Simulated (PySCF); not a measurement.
**Run report: CH3Al, single-point calculation**

The run: single-point calculation of CH3Al, SMILES C[Al]. Method and program: CAM-B3LYP/cc-pVTZ, RKS (PySCF 2.14.0).

The geometry comes from this level: PBE0-D4/def2-TZVP.

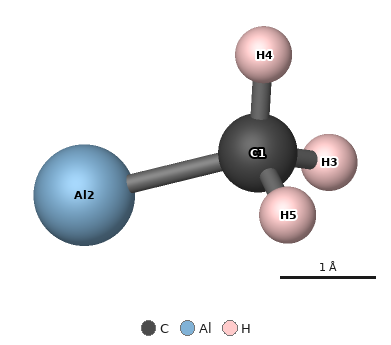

**Figure 1.** The input geometry (ball-and-stick view, seen at a tilt; atoms are numbered from 1 in the order of the input). Sticks mark near contacts.

## The input (job.py)
```python
from pyscf import gto, dft

molecule = gto.M(
    atom='''
C     -0.131220    -0.057510     0.054000
Al     1.572690     0.689240    -0.647230
H     -0.230740    -1.127460    -0.171770
H     -0.205100     0.049890     1.144270
H     -1.005630     0.445840    -0.379270
''',
    basis='cc-pvtz',
    verbose=4,
    max_memory=1860,
)

mf = dft.RKS(molecule)
mf.xc = 'cam-b3lyp'
mf.conv_tol = 1e-10
mf.grids.level = 5
mf.kernel()
if not mf.converged:
    mf = mf.newton().run(mf.mo_coeff, mf.mo_occ)

e_final = mf.e_tot
print('Final energy', e_final)
```

Launched with:
```bash
OMP_NUM_THREADS=1 python job.py
```

## Output
```
PySCF version 2.14.0

[INPUT] num. atoms = 5
[INPUT] num. electrons = 22
[INPUT] charge = 0
[INPUT] spin (= nelec alpha-beta = 2S) = 0
[INPUT] symmetry False subgroup None
[INPUT] Mole.unit = angstrom
[INPUT] Symbol           X                Y                Z      unit          X                Y                Z       unit  Magmom
[INPUT]  1 C     -0.131220000000  -0.057510000000   0.054000000000 AA   -0.247969862065  -0.108678149424   0.102045210727 Bohr   0.0
[INPUT]  2 Al     1.572690000000   0.689240000000  -0.647230000000 AA    2.971953378842   1.302474834095  -1.223087439602 Bohr   0.0
[INPUT]  3 H     -0.230740000000  -1.127460000000  -0.171770000000 AA   -0.436035405982  -2.130590616402  -0.324598256417 Bohr   0.0
[INPUT]  4 H     -0.205100000000   0.049890000000   1.144270000000 AA   -0.387582828148   0.094278436355   2.162356912556 Bohr   0.0
[INPUT]  5 H     -1.005630000000   0.445840000000  -0.379270000000 AA   -1.900365282646   0.842515495376  -0.716716427264 Bohr   0.0

nuclear repulsion = 38.2614717118607
number of shells = 36
number of NR pGTOs = 149
number of NR cGTOs = 106
basis = cc-pvtz
ecp = {}

******** <class 'pyscf.dft.rks.RKS'> ********
method = RKS
initial guess = minao
damping factor = 0
level_shift factor = 0
DIIS = <class 'pyscf.scf.diis.CDIIS'>
diis_start_cycle = 1
diis_space = 8
diis_damp = 0
SCF conv_tol = 1e-10
SCF conv_tol_grad = None
SCF max_cycles = 50
direct_scf = True
direct_scf_tol = 1e-13
XC library pyscf.dft.libxc version 7.0.0
    S. Lehtola, C. Steigemann, M. J.T. Oliveira, and M. A.L. Marques.,  SoftwareX 7, 1–5 (2018)
XC functionals = cam-b3lyp
    T. Yanai, D. P. Tew, and N. C. Handy.,  Chem. Phys. Lett. 393, 51 (2004)
radial grids:
    Treutler-Ahlrichs [JCP 102, 346 (1995); DOI:10.1063/1.469408] (M4) radial grids

becke partition: Becke, JCP 88, 2547 (1988); DOI:10.1063/1.454033
pruning grids: <function nwchem_prune>
grids dens level: 5
symmetrized grids: False
atomic radii adjust function: <function treutler_atomic_radii_adjust>
small_rho_cutoff = 0
Set gradient conv threshold to 1e-05
Initial guess from minao.
tot grids = 156648
init E= -282.189985488091
  HOMO = -0.209265506181147  LUMO = -0.0375127923908517  gap/eV = 4.67363
cycle= 1 E= -282.266918842296  delta_E= -0.0769  |g|= 0.382  |ddm|= 1.34
  HOMO = -0.211814220010044  LUMO = -0.013831910258993  gap/eV = 5.38737
cycle= 2 E= -282.268451470217  delta_E= -0.00153  |g|= 0.383  |ddm|= 0.549
  HOMO = -0.249644675239416  LUMO = -0.0157481739896807  gap/eV = 6.36465
cycle= 3 E= -282.306577750453  delta_E= -0.0381  |g|= 0.0134  |ddm|= 0.254
  HOMO = -0.247983789578132  LUMO = -0.0134097698162039  gap/eV = 6.38308
cycle= 4 E= -282.306669511055  delta_E= -9.18e-05  |g|= 0.00434  |ddm|= 0.0267
  HOMO = -0.248397785564729  LUMO = -0.0136575868993741  gap/eV = 6.38761
cycle= 5 E= -282.306675019798  delta_E= -5.51e-06  |g|= 0.000852  |ddm|= 0.00894
  HOMO = -0.248396540129113  LUMO = -0.0137048835418726  gap/eV = 6.38629
cycle= 6 E= -282.306675428158  delta_E= -4.08e-07  |g|= 0.000122  |ddm|= 0.00322
  HOMO = -0.248389730378664  LUMO = -0.0137038059353133  gap/eV = 6.38613
cycle= 7 E= -282.30667544273  delta_E= -1.46e-08  |g|= 2.42e-05  |ddm|= 0.000862
  HOMO = -0.248383413689515  LUMO = -0.0136971757116097  gap/eV = 6.38614
cycle= 8 E= -282.306675443192  delta_E= -4.62e-10  |g|= 7.5e-06  |ddm|= 0.000108
  HOMO = -0.248384427663996  LUMO = -0.0136978953444733  gap/eV = 6.38615
cycle= 9 E= -282.306675443228  delta_E= -3.51e-11  |g|= 6.3e-07  |ddm|= 3.78e-05
  HOMO = -0.248384215499074  LUMO = -0.0136977029410259  gap/eV = 6.38615
Extra cycle  E= -282.306675443227  delta_E= 2.27e-13  |g|= 2.78e-07  |ddm|= 2.78e-06
converged SCF energy = -282.306675443227
Final energy -282.3066754432273
```

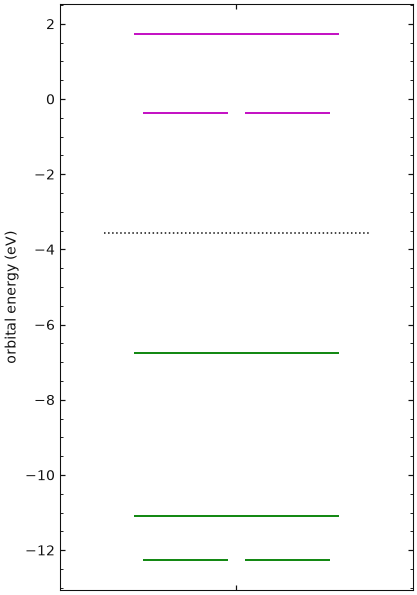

**Figure 2.** Orbital energies near the frontier; the dotted line parts filled from empty levels, and levels within 0.02 eV of each other stand side by side. Highest filled −6.76 eV, lowest empty −0.37 eV, 6.39 eV apart.

## Summary

- outcome: converged
- total energy: −282.306675 hartree
- basis functions: 106
- HOMO: −6.76 eV
- LUMO: −0.37 eV
- dipole moment: 0.68 D
- hardware: 1 thread of Intel Xeon @ 2.70GHz, 189 GiB of memory available, shared host
- wall time: 26 s
- peak memory: 0.53 GiB
